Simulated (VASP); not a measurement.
# Dielectric function of NaH, part 3 of 3

Aim: the dielectric function of NaH for independent particles, and its static limit with local fields. The cell is of the rock-salt type, one of the forms listed for this formula. The start is a cell from a database of measured crystal structures.

VASP 6.6.1, plane waves and PAW; the level of theory is named at each step.

So far, mean electronic dielectric tensor with local fields: step 4 (static response with local fields) 3.12.

**5. Spectrum at LDA**

This step: LDA; plane waves and PAW (Na_pv, H) (VASP 6.6.1).

The spectrum is made again with LDA.

INCAR

```
SYSTEM = NaH
PREC = Accurate
ENCUT = 400
EDIFF = 1E-07
NELM = 100
ISMEAR = 0
SIGMA = 0.05
LREAL = .FALSE.
ALGO = Normal
GGA = CA
NBANDS = 20
LWAVE = .FALSE.
LCHARG = .FALSE.
KPAR = 4
LOPTICS = .TRUE.
NEDOS = 2000
CSHIFT = 0.2
```

POSCAR

```
NaH
1.0
    0.0000000000      2.4400000000      2.4400000000
    2.4400000000      0.0000000000      2.4400000000
    2.4400000000      2.4400000000      0.0000000000
Na H
1 1
Direct
    0.0000000000      0.0000000000      0.0000000000
    0.5000000000      0.5000000000      0.5000000000
```

KPOINTS

```
Automatic mesh
0
Gamma
12 12 12
0 0 0
```

The projector-augmented-wave data sets are Na_pv and H (PBE family, release 64).

Command:

```
$ mpirun -np 4 vasp_std
```

Output:

```text
[banner, memory and clock lines left out]
running    4 mpi-ranks, on    1 nodes
 distrk:  each k-point on    1 cores,    4 groups
 distr:  one band on    1 cores,    1 groups

 POSCAR found type information on POSCAR NaH
 POSCAR found :  2 types and       2 ions
|                                                                             |
|               ----> ADVICE to this user running VASP <----                  |
|                                                                             |
|     You enforced a specific xc type in the INCAR file but a different       |
|     [... a line on the potential file left out ...]
|     I HOPE YOU KNOW WHAT YOU ARE DOING!                                     |
|                                                                             |

 LDA part: xc-table for (Slater(with rela. corr.)+CA(PZ))
 , standard interpolation
 POSCAR, INCAR and KPOINTS ok, starting setup
 FFT: planning ... GRIDC
 FFT: planning ... GRID_SOFT
 FFT: planning ... GRID
 WAVECAR not read
 entering main loop
       N       E                     dE             d eps       ncg     rms          rms(c)
DAV:   1     0.582973126645E+02    0.58297E+02   -0.30580E+03  3028   0.334E+02
DAV:   2    -0.301979005533E+01   -0.61317E+02   -0.58673E+02  3256   0.153E+02
DAV:   3    -0.554784724514E+01   -0.25281E+01   -0.25210E+01  3468   0.261E+01
DAV:   4    -0.555876863354E+01   -0.10921E-01   -0.10920E-01  3384   0.171E+00
DAV:   5    -0.555880087223E+01   -0.32239E-04   -0.32238E-04  3396   0.949E-02    0.272E+00
DAV:   6    -0.527572004477E+01    0.28308E+00   -0.27482E-01  3596   0.213E+00    0.123E+00
DAV:   7    -0.520206861240E+01    0.73651E-01   -0.22377E-01  3400   0.134E+00    0.321E-01
DAV:   8    -0.520307326890E+01   -0.10047E-02   -0.57175E-03  3528   0.552E-01    0.700E-02
DAV:   9    -0.520301645398E+01    0.56815E-04   -0.47771E-04  3760   0.168E-01    0.196E-02
DAV:  10    -0.520300504744E+01    0.11407E-04   -0.42359E-05  3352   0.209E-02    0.191E-03
DAV:  11    -0.520300536332E+01   -0.31588E-06   -0.71436E-07  3528   0.306E-03    0.171E-03
DAV:  12    -0.520300535831E+01    0.50111E-08   -0.28459E-08  2400   0.486E-04
   1 F= -.52030054E+01 E0= -.52030054E+01  d E =-.145581E-12
 optical routines
 imaginary and real dielectric function
 recalculating local potential from charge density
 direction            1
 direction            2
 direction            3
```

The job ended after 16 s (4 MPI ranks of AMD EPYC 7R43, shared host; peak memory 0.42 GiB; 59 s of CPU time).

Parts of OUTCAR (step 5):

```text
   NELECT =       8.0000    total number of electrons

 E-fermi :  -1.0916

 k-point     1 :       0.0000    0.0000    0.0000
  band No.  band energies     occupation
      1     -23.4783      2.00000
      2     -23.4783      2.00000
      3     -23.4783      2.00000
      4      -5.0290      2.00000
      5       8.8161      0.00000
      6      13.6796      0.00000
      7      13.6796      0.00000
      8      13.6796      0.00000
      9      14.5682      0.00000
    ...

  Total       -0.5505432     -0.5505432     -0.5505432     -0.0000000      0.0000000      0.0000000
  in kB      -30.3600519    -30.3600519    -30.3600519     -0.0000000      0.0000000      0.0000000
  external PRESSURE =     -30.3600519 kB  Pullay stress =       0.0000000 kB

 POSITION                                       TOTAL-FORCE (eV/Angst)
 -----------------------------------------------------------------------------------
      0.00000      0.00000      0.00000         0.000000     -0.000000     -0.000000
      2.44000      2.44000      2.44000        -0.000000      0.000000      0.000000
 -----------------------------------------------------------------------------------
    total drift:                                0.000000     -0.000000     -0.000000

  FREE ENERGIE OF THE ION-ELECTRON SYSTEM (eV)
  ---------------------------------------------------
  free  energy   TOTEN  =        -5.2030053583 eV

  energy  without entropy=       -5.2030053583  energy(sigma->0) =       -5.20300536

 plasma frequency squared (from intraband transitions) (eV^2)
  --------------------------------------------------------------------------------------
       0.000      -0.000       0.000
      -0.000       0.000      -0.000
       0.000      -0.000       0.000

[... 8 parts as in an earlier step ...]

[... 8 further parts left out ...]
```

The PAW data sets were made with PBE, though LDA sets exist; this is a small mismatch.

This step gave:

```yaml
free_energy_toten: -5.203 eV
fermi_energy: -1.092 eV
pressure: -3.036 GPa
gap_on_the_k_mesh: 3.361 eV
least_direct_gap_on_the_k_mesh: 4.263 eV
```

The imaginary dielectric function, xx has structure finer than the step of the table below, so its rows give means over 2 eV, whole bins alone (the curve runs from 0 to 25.0 eV). Peaks (eV: height): 5.0: 9.57.

Absorption under the direct gap is the tail of the CSHIFT broadening, and fine structure depends on the mesh. Table of imaginary dielectric function, xx by photon energy; means over each step:

| photon energy (eV) | imaginary dielectric function, xx |
| --- | --- |
| 2 | 0.107 |
| 4 | 3.16 |
| 6 | 4.66 |
| 8 | 1.21 |
| 10 | 0.585 |
| 12 | 0.327 |
| 14 | 0.190 |
| 16 | 0.101 |
| 18 | 0.0635 |
| 20 | 0.0818 |
| 22 | 0.0600 |

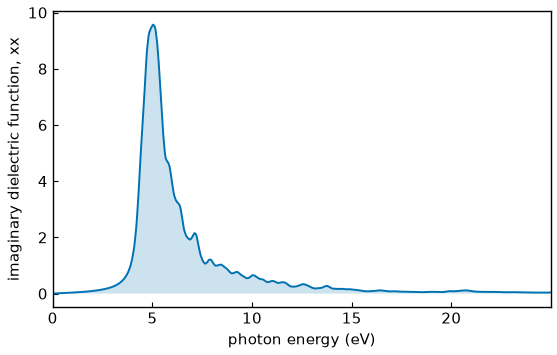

Imaginary dielectric function, xx, plotted against photon energy.

Table of real dielectric function, xx by photon energy:

| photon energy (eV) | real dielectric function, xx |
| --- | --- |
| 0 | 3.42 |
| 2 | 3.81 |
| 4 | 7.05 |
| 6 | -1.69 |
| 8 | -0.480 |
| 10 | 0.142 |
| 12 | 0.326 |
| 14 | 0.481 |
| 16 | 0.672 |
| 18 | 0.758 |
| 20 | 0.850 |
| 22 | 0.858 |
| 24 | 0.907 |

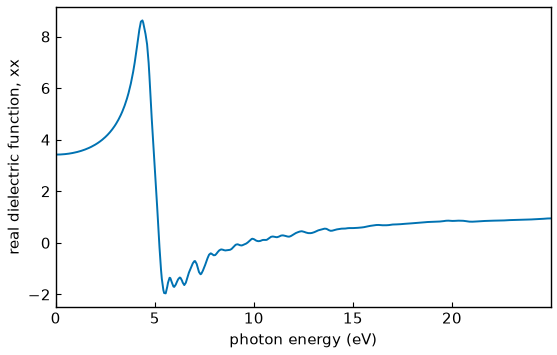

Real dielectric function, xx, plotted against photon energy.

**6. Summary of results**

| Quantity | Value |
| --- | --- |
| PBE, independent particles | eps xx at zero frequency 3.13, centre of weight of eps2 xx, over the range kept, at 6.99 eV, mesh 12×12×12 |
| LDA, independent particles | eps xx at zero frequency 3.42, centre of weight of eps2 xx, over the range kept, at 6.58 eV, mesh 12×12×12 |
| PBE, with local fields | eps 3.12, 3.12, 3.12 |

In words: Local fields, and the bands above those summed, take the mean static value from 3.13 to 3.12. Excitons and quasiparticle shifts are absent, so the onset tends to lie too low and its shape can differ.

[Lines on the potential files, build, host, timing and source positions are cut from VASP's logs without a mark.]

[Logs are printed without paths, hosts, clocks, repeated set-up lines and the standing remarks that a program may print on its own settings, such as how far it seeks lower states.]

[Hosts, paths, dates, database ids (printed as entryN), source tags and the programs' standing remarks are cut or masked in the printed files.]
